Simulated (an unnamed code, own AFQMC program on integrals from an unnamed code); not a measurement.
# Si₂H₃ (doublet): AFQMC on the coupled-cluster ladder at distance Si1–Si2 = 2.368 Å, cc-pVDZ

How near does AFQMC come to the top of the ladder for Si₂H₃ (doublet)?

Computed with the unnamed code, Gaussian basis, and an in-house AFQMC program on its integrals; all values are calculated. Level: cc-pVDZ, frozen cores.

To be run: PBE (unrestricted); r2SCAN (unrestricted); PBE0 (unrestricted); B3LYP (unrestricted); wB97M-V (unrestricted); B2PLYP (unrestricted); CCSD(T) on UHF; CCSDT(Q) on UHF; Phaseless AFQMC, CISD trial on UHF; Phaseless AFQMC, single-determinant trial on UHF; Free-projection AFQMC, CISD trial on UHF.

3 further runs of the same task are left out: 3 that didn't finish. Runs told in other sessions of the task aren't counted.

## 1. The system

The geometry derives from a PBE0/def2-TZVP stationary point (not a proven minimum). One bond is set to the value named and the two fragments are kept rigid.

5 atoms, charge 0, spin multiplicity 2.

Atoms are counted from 1 here; the program's logs count them from 0.

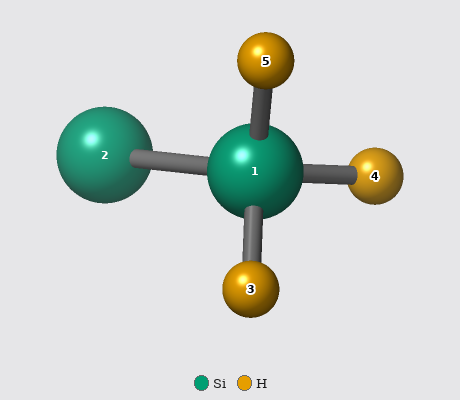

The structure; silicon teal, hydrogen amber; atoms are numbered from 1 in the order of the file.

## 2. PBE (unrestricted)

Input file in.yaml:

```yaml
crystal:
  periodic: [false, false, false]
  atoms:
    - {symbol: Si, position_ang: [0.005068, 0.000000, 1.096519]}
    - {symbol: Si, position_ang: [0.007092, 0.000000, -1.271468]}
    - {symbol: H, position_ang: [0.568683, 1.206193, 1.768182]}
    - {symbol: H, position_ang: [-1.476221, -0.000005, 1.338443]}
    - {symbol: H, position_ang: [0.568691, -1.206189, 1.768182]}
basis:
  gaussian: {orbitals: cc-pVDZ}
magnetization: {spin_polarized: true, initial_magnetization: 1}
hamiltonian: {xc: {name: PBE}}
output: {orbitals: {seedname: orbitals}}
```

Command:

```console
dft run in.yaml --threads 1 --pin off --events-out ev --progress --plain --max-ram 1382MiB
```

The log of the run:

```text
Functional definition: PBE
  name "PBE"
  cite "Perdew, Burke & Ernzerhof, Phys. Rev. Lett. 77, 3865 (1996) doi:10.1103/PhysRevLett.77.3865"
  parent pbe
  parameter kappa = 0.804
  parameter beta = 0.06672455060314922
  exchange = pbe_x(kappa = kappa, mu = beta*pi^2/3)
  correlation = pbe_c(beta = beta)
650 factors; their error is unknown
mean field evaluation 1: about -15791.6120 eV, gradient 1.1e1 eV
mean field evaluation 2: about -15790.2815 eV, gradient 1.5e1 eV
mean field evaluation 4: about -15792.8266 eV, gradient 6.3e-1 eV
mean field evaluation 8: about -15792.8184 eV, gradient 2.7e-2 eV
mean field evaluation 16: about -15792.8184 eV, gradient 1.7e-4 eV
mean field evaluation 32: about -15792.5720 eV, gradient 2.8e0 eV
mean field -15792.81842886 eV, -580.3753725037 hartree, gradient 2.8e-6 eV, S^2 0.754012; 6 other end points of the search recorded, 0 dependent functions left out
reference -15792.81846144 eV, -580.3753737012 hartree; 16, 15 occupied and 35, 36 virtual orbitals, 650 factors
Total energy: -15792.81846144 eV, -580.3753737012 hartree
```

Run time: 2.1 s. Hardware: 1 thread of AMD EPYC 9R45 (Zen 5), shared host.

From the report: ⟨S²⟩ of the determinant 0.754 (pure doublet: 0.75).

## 3. r2SCAN (unrestricted)

in.yaml: that of step 2 with these lines changed.

```diff
@@ -11,3 +11,2 @@
 magnetization: {spin_polarized: true, initial_magnetization: 1}
-hamiltonian: {xc: {name: PBE}}
-output: {orbitals: {seedname: orbitals}}
+hamiltonian: {xc: {name: r2SCAN}}
```

The command is unchanged.

The log of the run:

```text
Functional definition: r2SCAN
  name "r2SCAN"
  cite "Furness, Kaplan, Ning, Perdew & Sun, J. Phys. Chem. Lett. 11, 8208 (2020) doi:10.1021/acs.jpclett.0c02405"
  cite "Furness, Kaplan, Ning, Perdew & Sun, J. Phys. Chem. Lett. 11, 9248 (2020) doi:10.1021/acs.jpclett.0c03077"
  parent r2scan
  parameter k0 = 0.174
  parameter k1 = 0.065
  parameter a1 = 4.9479
  exchange = r2scan_x(k0 = k0, k1 = k1, a1 = a1)
  correlation = r2scan_c
650 factors; their error is unknown
mean field evaluation 1: about -15798.5996 eV, gradient 9.1e0 eV
mean field evaluation 2: about -15798.2478 eV, gradient 1.1e1 eV
mean field evaluation 4: about -15799.5140 eV, gradient 3.9e-1 eV
mean field evaluation 8: about -15799.5021 eV, gradient 4.3e-2 eV
mean field evaluation 16: about -15799.5021 eV, gradient 3.1e-3 eV
mean field evaluation 32: about -15799.5021 eV, gradient 6.8e-6 eV
mean field evaluation 64: about -15799.3957 eV, gradient 1.0e0 eV
mean field -15799.50213768 eV, -580.6209942725 hartree, gradient 6.8e-6 eV, S^2 0.758752; 8 other end points of the search recorded, 0 dependent functions left out
reference -15799.50214822 eV, -580.6209946601 hartree; 16, 15 occupied and 35, 36 virtual orbitals, 650 factors
Total energy: -15799.50214822 eV, -580.6209946601 hartree
```

It took 6.5 s on 1 thread of AMD EPYC 9R45 (Zen 5), shared host.

From the report: ⟨S²⟩ of the determinant 0.759 (pure doublet: 0.75).

## 4. PBE0 (unrestricted)

in.yaml: that of step 3 with these lines changed.

```diff
@@ -11,2 +11,3 @@
 magnetization: {spin_polarized: true, initial_magnetization: 1}
-hamiltonian: {xc: {name: r2SCAN}}
+hamiltonian: {xc: {name: PBE0}}
+output: {orbitals: {seedname: orbitals}}
```

The command is unchanged.

The log of the run:

```text
Functional definition: PBE0
  name "PBE0"
  cite "Adamo & Barone, J. Chem. Phys. 110, 6158 (1999) doi:10.1063/1.478522"
  cite "Perdew, Burke & Ernzerhof, Phys. Rev. Lett. 77, 3865 (1996) doi:10.1103/PhysRevLett.77.3865"
  parent pbe
  parameter a = 0.25
  parameter kappa = 0.804
  parameter beta = 0.06672455060314922
  exchange = (1 - a)*pbe_x(kappa = kappa, mu = beta*pi^2/3) + a*exact_x
  correlation = pbe_c(beta = beta)
496 factors; integrals over basis functions are off by at most 1.2e-3 eV
mean field evaluation 1: about -15793.7047 eV, gradient 7.8e0 eV
mean field evaluation 2: about -15793.9379 eV, gradient 6.8e0 eV
mean field evaluation 4: about -15794.3830 eV, gradient 6.1e-1 eV
mean field evaluation 8: about -15794.4458 eV, gradient 4.3e-2 eV
mean field evaluation 16: about -15794.4458 eV, gradient 6.4e-4 eV
mean field evaluation 32: about -15794.4367 eV, gradient 7.1e-1 eV
mean field -15794.44584711 eV, -580.4351790212 hartree, gradient 4.9e-6 eV, S^2 0.755410; 3 other end points of the search recorded, 0 dependent functions left out
reference -15794.44587159 eV, -580.4351799210 hartree; 16, 15 occupied and 35, 36 virtual orbitals, 496 factors
Total energy: -15794.44587159 eV, -580.4351799210 hartree
```

Wall time 1.7 s (1 thread of AMD EPYC 9R45 (Zen 5), shared host).

From the report: ⟨S²⟩ of the determinant 0.755 (pure doublet: 0.75).

## 5. B3LYP (unrestricted)

in.yaml: that of step 4 with these lines changed.

```diff
@@ -11,3 +11,2 @@
 magnetization: {spin_polarized: true, initial_magnetization: 1}
-hamiltonian: {xc: {name: PBE0}}
-output: {orbitals: {seedname: orbitals}}
+hamiltonian: {xc: {name: B3LYP}}
```

Same command.

The log of the run:

```text
Functional definition: B3LYP
  name "B3LYP"
  cite "Stephens, Devlin, Chabalowski & Frisch, J. Phys. Chem. 98, 11623 (1994) doi:10.1021/j100096a001"
  cite "Becke, Phys. Rev. A 38, 3098 (1988) doi:10.1103/PhysRevA.38.3098"
  cite "Lee, Yang & Parr, Phys. Rev. B 37, 785 (1988) doi:10.1103/PhysRevB.37.785"
  cite "Vosko, Wilk & Nusair, Can. J. Phys. 58, 1200 (1980) doi:10.1139/p80-159"
  parameter a0 = 0.2
  parameter ax = 0.72
  parameter ac = 0.81
  exchange = (1 - a0 - ax)*slater_x + ax*b88_x + a0*exact_x
  correlation = (1 - ac)*vwn_rpa_c + ac*lyp_c
496 factors; integrals over basis functions are off by at most 1.2e-3 eV
mean field evaluation 1: about -15801.4481 eV, gradient 8.7e0 eV
mean field evaluation 2: about -15801.6488 eV, gradient 7.8e0 eV
mean field evaluation 4: about -15802.2551 eV, gradient 8.6e-1 eV
mean field evaluation 8: about -15802.3086 eV, gradient 4.7e-2 eV
mean field evaluation 16: about -15802.3087 eV, gradient 3.6e-4 eV
mean field evaluation 32: about -15802.1796 eV, gradient 2.9e-4 eV
mean field -15802.30866733 eV, -580.7241323350 hartree, gradient 4.9e-6 eV, S^2 0.753742; 6 other end points of the search recorded, 0 dependent functions left out
reference -15802.30889123 eV, -580.7241405629 hartree; 16, 15 occupied and 35, 36 virtual orbitals, 496 factors
Total energy: -15802.30889123 eV, -580.7241405629 hartree
```

Run time: 2.7 s. Hardware: 1 thread of AMD EPYC 9R45 (Zen 5), shared host.

From the report: ⟨S²⟩ of the determinant 0.754 (pure doublet: 0.75).

## 6. wB97M-V (unrestricted)

in.yaml: that of step 5 with these lines changed.

```diff
@@ -11,2 +11,3 @@
 magnetization: {spin_polarized: true, initial_magnetization: 1}
-hamiltonian: {xc: {name: B3LYP}}
+hamiltonian: {xc: {name: wB97M-V}}
+output: {orbitals: {seedname: orbitals}}
```

Same command.

The log of the run:

```text
Functional definition: wB97M-V
  name "wB97M-V"
  cite "Mardirossian & Head-Gordon, J. Chem. Phys. 144, 214110 (2016) doi:10.1063/1.4952647"
  cite "Becke, J. Chem. Phys. 107, 8554 (1997) doi:10.1063/1.475007"
  cite "Vydrov & Van Voorhis, J. Chem. Phys. 133, 244103 (2010) doi:10.1063/1.3521275"
  # Of w^i u^j: cxij and so on, Table III.
  parameter omega = 0.3/bohr
  parameter cx = 0.15
  parameter cx01 = 1.007
  parameter cx10 = 0.259
  parameter css00 = 0.443
  parameter css04 = -1.437
  parameter css10 = -4.535
  parameter css20 = -3.390
  parameter css43 = 4.278
  parameter cos00 = 1.000
  parameter cos10 = 1.358
  parameter cos20 = 2.924
  parameter cos21 = -8.812
  parameter cos60 = -1.390
  parameter cos61 = 9.142
  parameter b = 6.0
  parameter c = 0.01
  gx(w, u) = 1 - cx + cx01*u + cx10*w
  gss(w, u) = css00 + css04*u^4 + css10*w + css20*w^2 + css43*w^4*u^3
  gos(w, u) = cos00 + cos10*w + (cos20 + cos21*u)*w^2 + (cos60 + cos61*u)*w^6
  exchange = spin_sum(e_x_unif_sr(omega)*gx(b97_w, b97_u_x)) + cx*exact_x_sr(omega) + exact_x_lr(omega)
  correlation = spin_sum(e_c_pw_mod_same_spin*gss(b97_w, b97_u_same))
      + integral(e_c_pw_mod_opposite_spin*gos(b97_w_opposite, b97_u_opposite)) + vv10(b, c)
496 factors; integrals over basis functions are off by at most 1.2e-3 eV
186 factors; integrals over basis functions are off by at most 1.2e-5 eV
mean field evaluation 1: about -15799.2057 eV, gradient 5.8e0 eV
mean field evaluation 2: about -15799.5847 eV, gradient 2.3e0 eV
mean field evaluation 4: about -15799.6372 eV, gradient 6.0e-1 eV
mean field evaluation 8: about -15799.6832 eV, gradient 4.2e-2 eV
mean field evaluation 16: about -15799.6832 eV, gradient 3.4e-4 eV
mean field evaluation 32: about -15799.6490 eV, gradient 3.4e-1 eV
mean field -15799.68321337 eV, -580.6276486816 hartree, gradient 7.7e-6 eV, S^2 0.751616; 3 other end points of the search recorded, 0 dependent functions left out
reference -15799.68324995 eV, -580.6276500256 hartree; 16, 15 occupied and 35, 36 virtual orbitals, 496 factors
Total energy: -15799.68324995 eV, -580.6276500256 hartree
```

Wall time 5.5 s (1 thread of AMD EPYC 9R45 (Zen 5), shared host).

From the report: ⟨S²⟩ of the determinant 0.752 (pure doublet: 0.75).

## 7. B2PLYP (unrestricted)

in.yaml: that of step 6 with these lines changed.

```diff
@@ -11,3 +11,3 @@
 magnetization: {spin_polarized: true, initial_magnetization: 1}
-hamiltonian: {xc: {name: wB97M-V}}
-output: {orbitals: {seedname: orbitals}}
+hamiltonian: {xc: {name: B2PLYP}}
+correlation: {electrons: outside_noble_gas}
```

Launched as before.

The log of the run:

```text
Functional definition: B2PLYP
  name "B2PLYP"
  cite "Grimme, J. Chem. Phys. 124, 034108 (2006) doi:10.1063/1.2148954"
  cite "Becke, Phys. Rev. A 38, 3098 (1988) doi:10.1103/PhysRevA.38.3098"
  cite "Lee, Yang & Parr, Phys. Rev. B 37, 785 (1988) doi:10.1103/PhysRevB.37.785"
  parameter a = 0.53
  parameter c = 0.27
  exchange = (1 - a)*b88_x + a*exact_x
  correlation = (1 - c)*lyp_c + c*(mp2_os + mp2_ss)
496 factors; integrals over basis functions are off by at most 1.2e-3 eV
mean field evaluation 1: about -15791.9663 eV, gradient 6.7e0 eV
mean field evaluation 2: about -15791.9656 eV, gradient 6.7e0 eV
mean field evaluation 4: about -15792.5477 eV, gradient 6.4e-1 eV
mean field evaluation 8: about -15792.5553 eV, gradient 1.6e-2 eV
mean field evaluation 16: about -15792.5553 eV, gradient 4.0e-4 eV
mean field evaluation 32: about -15792.5121 eV, gradient 2.0e-1 eV
mean field -15792.55533278 eV, -580.3657039013 hartree, gradient 5.2e-6 eV, S^2 0.756969; 4 other end points of the search recorded, 0 dependent functions left out
10 core orbitals not correlated: weight in the atoms' cores, before any rotation towards them, 1.000 or more for the frozen orbitals, at most 0.000 for the correlated occupied ones
reference -15792.55547536 eV, -580.3657091408 hartree; 6, 5 occupied and 35, 36 virtual orbitals, 496 factors
second order -5.70407115 eV of doubles, -0.00000000 eV of singles
Total energy: -15794.09557457 eV, -580.4223067428 hartree
```

Run time: 1.6 s. Hardware: 1 thread of AMD EPYC 9R45 (Zen 5), shared host.

From the report: ⟨S²⟩ of the determinant 0.757 (pure doublet: 0.75).

## 8. CCSD(T) on UHF

in.yaml: that of step 7 with these lines changed.

```diff
@@ -11,3 +11,2 @@
 magnetization: {spin_polarized: true, initial_magnetization: 1}
-hamiltonian: {xc: {name: B2PLYP}}
-correlation: {electrons: outside_noble_gas}
+correlation: {method: ccsd_t, electrons: outside_noble_gas, hamiltonian_folder: ham}
```

The command is unchanged.

The log of the run:

```text
Functional definition: HF
  name "HF"
  cite "Fock, Z. Phys. 61, 126 (1930) doi:10.1007/BF01340294"
  parent pbe
  exchange = exact_x
  correlation = 0
496 factors; integrals over basis functions are off by at most 1.2e-3 eV
mean field evaluation 1: about -15768.6562 eV, gradient 8.2e0 eV
mean field evaluation 2: about -15768.6586 eV, gradient 8.2e0 eV
mean field evaluation 4: about -15769.7213 eV, gradient 8.1e-1 eV
mean field evaluation 8: about -15769.7346 eV, gradient 3.7e-2 eV
mean field evaluation 16: about -15769.6836 eV, gradient 8.9e-1 eV
mean field evaluation 32: about -15769.7346 eV, gradient 2.6e-2 eV
mean field evaluation 64: about -15769.6104 eV, gradient 1.2e-6 eV
mean field evaluation 96: about -15769.7547 eV, gradient 6.0e-2 eV
mean field evaluation 128: about -15768.0312 eV, gradient 4.2e0 eV
mean field evaluation 160: about -15768.3263 eV, gradient 1.6e-1 eV
mean field evaluation 192: about -15769.6098 eV, gradient 2.3e-1 eV
mean field evaluation 224: about -15768.1033 eV, gradient 3.4e0 eV
mean field evaluation 256: about -15766.9959 eV, gradient 3.2e-1 eV
mean field evaluation 288: about -15768.4049 eV, gradient 7.8e-2 eV
mean field evaluation 320: about -15767.2449 eV, gradient 1.0e0 eV
mean field evaluation 352: about -15769.7344 eV, gradient 6.1e-2 eV
mean field evaluation 384: about -15768.3564 eV, gradient 1.4e-3 eV
mean field evaluation 416: about -15766.9954 eV, gradient 1.7e-1 eV
mean field evaluation 448: about -15769.7343 eV, gradient 5.8e-6 eV
mean field -15769.75768968 eV, -579.5279059701 hartree, gradient 2.4e-6 eV, S^2 0.969720; 17 other end points of the search recorded, 0 dependent functions left out
determinant -15769.75768968 eV, -579.5279059701 hartree, with singles and doubles -15775.39017547 eV, -579.7348960051 hartree
determinant -15769.74796117 eV, -579.5275484538 hartree, with singles and doubles -15775.39188266 eV, -579.7349587432 hartree
determinant -15769.61040161 eV, -579.5224932334 hartree, with singles and doubles -15775.29103980 eV, -579.7312528365 hartree
determinant -15768.40418991 eV, -579.4781657709 hartree, with singles and doubles -15773.77472093 eV, -579.6755291456 hartree
determinant -15768.35636418 eV, -579.4764082077 hartree, with singles and doubles -15773.79860342 eV, -579.6764068111 hartree
determinant -15768.32606874 eV, -579.4752948708 hartree, with singles and doubles -15773.78009546 eV, -579.6757266560 hartree
determinant -15767.27220201 eV, -579.4365659829 hartree, with singles and doubles -15772.97025091 eV, -579.6459654178 hartree
determinant -15766.99414285 eV, -579.4263474971 hartree, with singles and doubles -15772.70024676 eV, -579.6360429482 hartree
determinant -15769.75768968 eV, -579.5279059701 hartree, with singles and doubles -15775.41082006 eV, -579.7356546796 hartree
determinant -15769.74796117 eV, -579.5275484538 hartree, with singles and doubles -15775.41139976 eV, -579.7356759833 hartree
determinant -15769.61040161 eV, -579.5224932334 hartree, with singles and doubles -15775.29092883 eV, -579.7312487581 hartree
10 core orbitals not correlated: weight in the atoms' cores, before any rotation towards them, 1.000 or more for the frozen orbitals, at most 0.000 for the correlated occupied ones
reference -15769.74796117 eV, -579.5275484538 hartree; 6, 5 occupied and 35, 36 virtual orbitals, 496 factors
second order -4.35529158 eV of doubles, -0.00000000 eV of singles
cycle   1  -5.66343732 eV  change    1.3e-6 eV  update   2.6e-6
perturbative correction -0.15329223 eV, -0.0056333854 hartree
Total energy: -15775.56469072 eV, -579.7413093220 hartree
```

It took 5 s on 1 thread of AMD EPYC 9R45 (Zen 5), shared host.

From the report: ⟨S²⟩ of the determinant 0.948 (pure doublet: 0.75); correlation -5.8167 eV; T1 0.058; largest double amplitude 0.07.

This run also writes the integrals to the folder ham.

## 9. CCSDT(Q) on UHF

in.yaml: that of step 8 with these lines changed.

```diff
@@ -11,2 +11,2 @@
 magnetization: {spin_polarized: true, initial_magnetization: 1}
-correlation: {method: ccsd_t, electrons: outside_noble_gas, hamiltonian_folder: ham}
+correlation: {method: ccsdt_q, electrons: outside_noble_gas}
```

The command is unchanged.

The log of the run:

```text
Functional definition: HF
  name "HF"
  cite "Fock, Z. Phys. 61, 126 (1930) doi:10.1007/BF01340294"
  parent pbe
  exchange = exact_x
  correlation = 0
982 factors; integrals over basis functions are off by at most 1.6e-7 eV
mean field evaluation 1: about -15768.6563 eV, gradient 8.2e0 eV
mean field evaluation 2: about -15768.6587 eV, gradient 8.2e0 eV
mean field evaluation 4: about -15769.7213 eV, gradient 8.1e-1 eV
mean field evaluation 8: about -15769.7346 eV, gradient 3.7e-2 eV
mean field evaluation 16: about -15769.6836 eV, gradient 8.9e-1 eV
mean field evaluation 32: about -15769.7347 eV, gradient 2.6e-2 eV
mean field evaluation 64: about -15769.6104 eV, gradient 1.3e-6 eV
mean field evaluation 96: about -15769.7547 eV, gradient 6.0e-2 eV
mean field evaluation 128: about -15769.6104 eV, gradient 2.2e-4 eV
mean field evaluation 160: about -15768.3223 eV, gradient 4.1e-1 eV
mean field evaluation 192: about -15769.5996 eV, gradient 7.4e-1 eV
mean field evaluation 224: about -15768.4042 eV, gradient 1.0e-3 eV
mean field evaluation 256: about -15766.9677 eV, gradient 9.1e-1 eV
mean field evaluation 288: about -15768.4044 eV, gradient 9.2e-2 eV
mean field evaluation 320: about -15768.3564 eV, gradient 9.2e-4 eV
mean field evaluation 352: about -15769.7340 eV, gradient 1.7e-1 eV
mean field evaluation 384: about -15768.3564 eV, gradient 1.3e-2 eV
mean field evaluation 416: about -15766.9647 eV, gradient 1.1e0 eV
mean field evaluation 448: about -15766.9942 eV, gradient 4.6e-4 eV
mean field -15769.75773094 eV, -579.5279074863 hartree, gradient 2.4e-6 eV, S^2 0.969728; 17 other end points of the search recorded, 0 dependent functions left out
determinant -15769.75773094 eV, -579.5279074863 hartree, with singles and doubles -15775.39020315 eV, -579.7348970224 hartree
determinant -15769.74800226 eV, -579.5275499641 hartree, with singles and doubles -15775.39190942 eV, -579.7349597266 hartree
determinant -15769.61044301 eV, -579.5224947546 hartree, with singles and doubles -15775.29107159 eV, -579.7312540045 hartree
determinant -15768.40424239 eV, -579.4781676997 hartree, with singles and doubles -15773.77475172 eV, -579.6755302772 hartree
determinant -15768.35641695 eV, -579.4764101472 hartree, with singles and doubles -15773.79863530 eV, -579.6764079824 hartree
determinant -15768.32612195 eV, -579.4752968262 hartree, with singles and doubles -15773.78012639 eV, -579.6757277926 hartree
determinant -15767.27224829 eV, -579.4365676835 hartree, with singles and doubles -15772.97028767 eV, -579.6459667687 hartree
determinant -15766.99419019 eV, -579.4263492371 hartree, with singles and doubles -15772.70028317 eV, -579.6360442861 hartree
determinant -15769.75773094 eV, -579.5279074863 hartree, with singles and doubles -15775.41084953 eV, -579.7356557628 hartree
determinant -15769.74800226 eV, -579.5275499641 hartree, with singles and doubles -15775.41142940 eV, -579.7356770724 hartree
determinant -15769.61044301 eV, -579.5224947546 hartree, with singles and doubles -15775.29096041 eV, -579.7312499189 hartree
10 core orbitals not correlated: weight in the atoms' cores, before any rotation towards them, 1.000 or more for the frozen orbitals, at most 0.000 for the correlated occupied ones
reference -15769.74800226 eV, -579.5275499641 hartree; 6, 5 occupied and 35, 36 virtual orbitals, 982 factors
second order -4.35532618 eV of doubles, -0.00000000 eV of singles
cycle   1  -5.19872666 eV  change   -8.4e-1 eV  update   8.9e-2
cycle   2  -5.69412819 eV  change   -5.0e-1 eV  update   4.6e-2
cycle   3  -5.77250020 eV  change   -7.8e-2 eV  update   2.8e-2
cycle   4  -5.80547083 eV  change   -3.3e-2 eV  update   2.1e-2
cycle   5  -5.82393071 eV  change   -1.8e-2 eV  update   1.4e-2
cycle   6  -5.83876314 eV  change   -1.5e-2 eV  update   1.0e-2
cycle   7  -5.84432534 eV  change   -5.6e-3 eV  update   5.6e-3
cycle   8  -5.85069583 eV  change   -6.4e-3 eV  update   3.9e-3
cycle   9  -5.85093514 eV  change   -2.4e-4 eV  update   3.0e-3
cycle  10  -5.84945004 eV  change    1.5e-3 eV  update   2.3e-3
cycle  11  -5.85094216 eV  change   -1.5e-3 eV  update   1.6e-3
cycle  12  -5.85252849 eV  change   -1.6e-3 eV  update   9.9e-4
cycle  13  -5.85343989 eV  change   -9.1e-4 eV  update   4.4e-4
cycle  14  -5.85348807 eV  change   -4.8e-5 eV  update   2.1e-4
cycle  15  -5.85323411 eV  change    2.5e-4 eV  update   1.0e-4
cycle  16  -5.85316983 eV  change    6.4e-5 eV  update   5.2e-5
cycle  17  -5.85316171 eV  change    8.1e-6 eV  update   3.1e-5
cycle  18  -5.85318827 eV  change   -2.7e-5 eV  update   1.9e-5
cycle  19  -5.85321991 eV  change   -3.2e-5 eV  update   1.2e-5
cycle  20  -5.85323216 eV  change   -1.2e-5 eV  update   8.5e-6
cycle  21  -5.85323242 eV  change   -2.6e-7 eV  update   5.9e-6
cycle  22  -5.85323420 eV  change   -1.8e-6 eV  update   4.2e-6
cycle  23  -5.85323658 eV  change   -2.4e-6 eV  update   3.0e-6
cycle  24  -5.85324110 eV  change   -4.5e-6 eV  update   2.3e-6
cycle  25  -5.85324405 eV  change   -3.0e-6 eV  update   1.7e-6
cycle  26  -5.85324513 eV  change   -1.1e-6 eV  update   1.3e-6
perturbative correction -0.00766261 eV, -0.0002815957 hartree
Total energy: -15775.60891001 eV, -579.7429343509 hartree
```

It took 23 s on 1 thread of AMD EPYC 9R45 (Zen 5), shared host; peak memory 0.45 GiB.

From the report: ⟨S²⟩ of the determinant 0.948 (pure doublet: 0.75); correlation -5.8609 eV; T1 0.062; largest double amplitude 0.08.

[end of part 1 of 2]
